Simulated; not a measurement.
# Preparing GaP (F-43m) as a host crystal, part 2 of 2

Before any defect goes in: GaP (F-43m) at rest, and how it screens a charge.

Plane-wave PAW DFT, r2SCAN; relaxation of the host's cell and atoms; PAW set soft_1 (the session's first sound run).

So far, mean electronic dielectric tensor: step 3 (dielectric tensors of the host) 10.7.

### 5. Defect free supercell at the zone centre

Level of this step: plane-wave PAW DFT, r2SCAN; single point of the defect-free host, a test of the k-point sampling; PAW set soft_1.

System of this step: GaP (F-43m). The cell holds 54 atoms: 27 Ga and 27 P. Its edges and angles: a = 11.565 Å, b = 11.565 Å, c = 11.565 Å, α = 60.0°, β = 60.0°, γ = 60.0°.

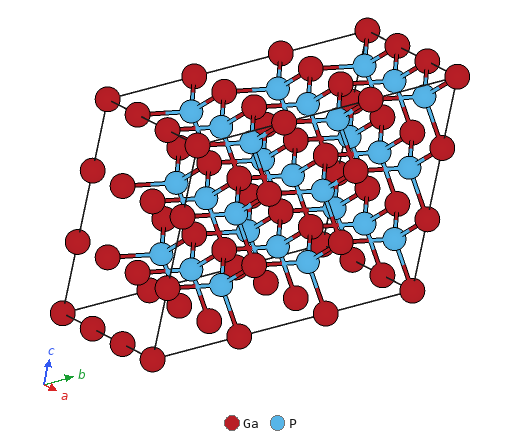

The cell of this step (gallium red, phosphorus blue). Bonds to atoms that aren't drawn are left out. Some periodic images of atoms are drawn too.

pristine.sampling_gamma/input.yaml reads:

```yaml
crystal:
  lattice:
    - [0.0, 8.1774375, 8.1774375]
    - [8.1774375, 0.0, 8.1774375]
    - [8.1774375, 8.1774375, 0.0]
  atoms:
    - { symbol: Ga, position: [0.0, 0.0, 0.0] }
    - { symbol: P, position: [0.25, 0.25, 0.25] }
    - { symbol: Ga, position: [0.0, 0.0, 0.3333333333] }
    - { symbol: P, position: [0.25, 0.25, 0.5833333333] }
    - { symbol: Ga, position: [0.0, 0.0, 0.6666666667] }
    - { symbol: P, position: [0.25, 0.25, 0.9166666667] }
    - { symbol: Ga, position: [0.0, 0.3333333333, 0.0] }
    - { symbol: P, position: [0.25, 0.5833333333, 0.25] }
    - { symbol: Ga, position: [0.0, 0.3333333333, 0.3333333333] }
    - { symbol: P, position: [0.25, 0.5833333333, 0.5833333333] }
    - { symbol: Ga, position: [0.0, 0.3333333333, 0.6666666667] }
    - { symbol: P, position: [0.25, 0.5833333333, 0.9166666667] }
    - { symbol: Ga, position: [0.0, 0.6666666667, 0.0] }
    - { symbol: P, position: [0.25, 0.9166666667, 0.25] }
    - { symbol: Ga, position: [0.0, 0.6666666667, 0.3333333333] }
    - { symbol: P, position: [0.25, 0.9166666667, 0.5833333333] }
    - { symbol: Ga, position: [0.0, 0.6666666667, 0.6666666667] }
    - { symbol: P, position: [0.25, 0.9166666667, 0.9166666667] }
    - { symbol: Ga, position: [0.3333333333, 0.0, 0.0] }
    - { symbol: P, position: [0.5833333333, 0.25, 0.25] }
    - { symbol: Ga, position: [0.3333333333, 0.0, 0.3333333333] }
    - { symbol: P, position: [0.5833333333, 0.25, 0.5833333333] }
    - { symbol: Ga, position: [0.3333333333, 0.0, 0.6666666667] }
    - { symbol: P, position: [0.5833333333, 0.25, 0.9166666667] }
    - { symbol: Ga, position: [0.3333333333, 0.3333333333, 0.0] }
    - { symbol: P, position: [0.5833333333, 0.5833333333, 0.25] }
    - { symbol: Ga, position: [0.3333333333, 0.3333333333, 0.3333333333] }
    - { symbol: P, position: [0.5833333333, 0.5833333333, 0.5833333333] }
    - { symbol: Ga, position: [0.3333333333, 0.3333333333, 0.6666666667] }
    - { symbol: P, position: [0.5833333333, 0.5833333333, 0.9166666667] }
    - { symbol: Ga, position: [0.3333333333, 0.6666666667, 0.0] }
    - { symbol: P, position: [0.5833333333, 0.9166666667, 0.25] }
    - { symbol: Ga, position: [0.3333333333, 0.6666666667, 0.3333333333] }
    - { symbol: P, position: [0.5833333333, 0.9166666667, 0.5833333333] }
    - { symbol: Ga, position: [0.3333333333, 0.6666666667, 0.6666666667] }
    - { symbol: P, position: [0.5833333333, 0.9166666667, 0.9166666667] }
    - { symbol: Ga, position: [0.6666666667, 0.0, 0.0] }
    - { symbol: P, position: [0.9166666667, 0.25, 0.25] }
    - { symbol: Ga, position: [0.6666666667, 0.0, 0.3333333333] }
    - { symbol: P, position: [0.9166666667, 0.25, 0.5833333333] }
    - { symbol: Ga, position: [0.6666666667, 0.0, 0.6666666667] }
    - { symbol: P, position: [0.9166666667, 0.25, 0.9166666667] }
    - { symbol: Ga, position: [0.6666666667, 0.3333333333, 0.0] }
    - { symbol: P, position: [0.9166666667, 0.5833333333, 0.25] }
    - { symbol: Ga, position: [0.6666666667, 0.3333333333, 0.3333333333] }
    - { symbol: P, position: [0.9166666667, 0.5833333333, 0.5833333333] }
    - { symbol: Ga, position: [0.6666666667, 0.3333333333, 0.6666666667] }
    - { symbol: P, position: [0.9166666667, 0.5833333333, 0.9166666667] }
    - { symbol: Ga, position: [0.6666666667, 0.6666666667, 0.0] }
    - { symbol: P, position: [0.9166666667, 0.9166666667, 0.25] }
    - { symbol: Ga, position: [0.6666666667, 0.6666666667, 0.3333333333] }
    - { symbol: P, position: [0.9166666667, 0.9166666667, 0.5833333333] }
    - { symbol: Ga, position: [0.6666666667, 0.6666666667, 0.6666666667] }
    - { symbol: P, position: [0.9166666667, 0.9166666667, 0.9166666667] }
basis:
  ecutwfc: 500
  xc_grid: 2
hamiltonian:
  xc: r2scan
  pseudopotentials: { kind: paw, paw: { folder: soft_1 } }
kpoints:
  mp_grid: { grid: [1, 1, 1] }
scf:
  occupations: { method: fermi_dirac, width: 0.01 }
  max_iter: 100
  lower_state_search: "off"
checkpoint:
  write: "../pristine.sampling_gamma.run"
  compress: false
  write_wavefunctions: false
  write_every: 100000
```

Run with:

```sh
dft run input.yaml --threads 32 --pin off --max-ram 84787MiB --backend cuda --events-out ev --progress --plain --runs-dir out --max-vram 78GiB
```

Numbers of over 12 decimals in the logs are rounded to 6 here.

The program printed:

```text
[...]
GPU FFT provider: cuFFT
GPU libraries: cuBLAS 13.8.1, cuFFT 12.4.0, cuSOLVER 12.3.2
[...]
Crystal: 54 atoms, lattice volume = 1093.658 Å³
Basis set: ecut = 500 eV, 27725 PW (Γ), exchange–correlation on 180×180×180 points (8 copies of the dense FFT grid, shifted against one another)
Bands: 297, of which v1, the nominal top of the filled ones, is band 243 counted from 1 (242 counted from 0)
Symmetry: 648 space group operations
[...]
k-points: 1
[...]
GPU buffer pool allocated for 729000 grid points (all kernels)
[...]
SCF iter   1: F=-122846.695817 eV  HF=-122850.954156 eV  |Δ(HF+E_count)|=         —  Δρ=5.49e-2  dr2=2.37e1  dr2_τ=5.97e-1  Hψ=1145
[...]
SCF iter   3: F=-122850.164891 eV  HF=-122850.164910 eV  |Δ(HF+E_count)|=   4.66e-1  Δρ=3.63e-3  dr2=2.19e-1  dr2_τ=3.50e-3  Hψ=370
automatic band count: iteration 3 solves 281 bands in place of 297: the levels show a gap, and the empty bands left out lie too high to hold charge; the band table lists the bands solved (type scf.n_extra_bands for more)
SCF iter   4: F=-122850.183958 eV  HF=-122850.188562 eV  |Δ(HF+E_count)|=   2.37e-2  Δρ=1.80e-3  dr2=1.71e-2  dr2_τ=2.61e-4  Hψ=535
[...]
SCF iter   9: F=-122850.189170 eV  HF=-122850.189170 eV  |Δ(HF+E_count)|=   2.06e-7  Δρ=1.17e-6  dr2=2.51e-8  dr2_τ=2.36e-10  Hψ=753
SCF 1 converged in 9 iterations: F = -122850.189170 eV  dr2 = 2.51e-8
[...]
SCF converged after 9 iterations
Free energy (F): -122850.189170 eV
[...]
Internal energy: -122850.189170 eV  (E = F + TS)
E sigma→0 (E₀):  -122850.189170 eV
Fermi energy:    7.954454 eV
[...]
```

The job ended after 1.6 s (1 × NVIDIA GB200 with 32 threads of Arm Neoverse V2, shared host; peak memory 1.2 GiB).

### 6. Defect free supercell at the quarter point

The supercell is run at one point off the zone centre, to see how far that sampling misses the dense mesh.

pristine.sampling_quarter/input.yaml, as its differences from pristine.sampling_gamma/input.yaml of step 5:

```diff
@@ -67,3 +67,3 @@
 kpoints:
-  mp_grid: { grid: [1, 1, 1] }
+  mp_grid: { grid: [1, 1, 1], shift: [0.25, 0.25, 0.25] }
 scf:
@@ -73,3 +73,3 @@
 checkpoint:
-  write: "../pristine.sampling_gamma.run"
+  write: "../pristine.sampling_quarter.run"
   compress: false
```

The program printed:

```text
[...]
GPU FFT provider: cuFFT
GPU libraries: cuBLAS 13.8.1, cuFFT 12.4.0, cuSOLVER 12.3.2
[...]
Crystal: 54 atoms, lattice volume = 1093.658 Å³
Basis set: ecut = 500 eV, 27725 PW (Γ), exchange–correlation on 180×180×180 points (8 copies of the dense FFT grid, shifted against one another)
Bands: 297, of which v1, the nominal top of the filled ones, is band 243 counted from 1 (242 counted from 0)
Symmetry: 162 space group operations
k-points: 1
[...]
GPU buffer pool allocated for 729000 grid points (all kernels)
[...]
SCF iter   1: F=-122854.427003 eV  HF=-122857.483198 eV  |Δ(HF+E_count)|=         —  Δρ=5.22e-2  dr2=2.05e1  dr2_τ=5.16e-1  Hψ=1156
[...]
SCF iter   9: F=-122857.216440 eV  HF=-122857.216440 eV  |Δ(HF+E_count)|=   1.77e-7  Δρ=8.58e-7  dr2=1.29e-8  dr2_τ=1.05e-10  Hψ=910
SCF 1 converged in 9 iterations: F = -122857.216440 eV  dr2 = 1.29e-8
[...]
SCF converged after 9 iterations
Free energy (F): -122857.216440 eV
[...]
Internal energy: -122857.216440 eV  (E = F + TS)
E sigma→0 (E₀):  -122857.216440 eV
Fermi energy:    7.909686 eV
[...]
```

It took 1.9 s on 1 × NVIDIA GB200 with 32 threads; peak memory 1.4 GiB; 3.8 s of CPU time.

### 7. Results

| Quantity | Value |
| --- | --- |
| primitive cell vectors, lengths | 3.855, 3.855, 3.855 Å |
| electronic dielectric constant | 10.68 |
| static dielectric constant | 12.72 |
| gap on the k-mesh of the response run (PBEsol) | 1.52 eV |
| energy an atom at the zone centre alone less that on the dense mesh | 0.242 eV |
| energy an atom at one point at (¼, ¼, ¼) less that on the dense mesh | 0.112 eV |

**Reading.** The k-mesh can miss the band edges, so this gap is an upper bound at this level. All at zero temperature.

[Logs are printed without paths, hosts, clocks, repeated set-up lines and the standing remarks that a program may print on its own settings, such as how far it seeks lower states.]

[Hosts, paths, dates, database ids (printed as entryN), source tags and the programs' standing remarks are cut or masked in the printed files.]

[Runs of the host that timed out are not shown.]

[For some hosts the program warned that the k-mesh of the response run may be too coarse for force constants and the static dielectric constant; such warnings are not always shown.]

[The program warned that the k-mesh of a response run behind this text may be too coarse: force constants, and the static dielectric constant and all else formed from them, are not shown converged.]
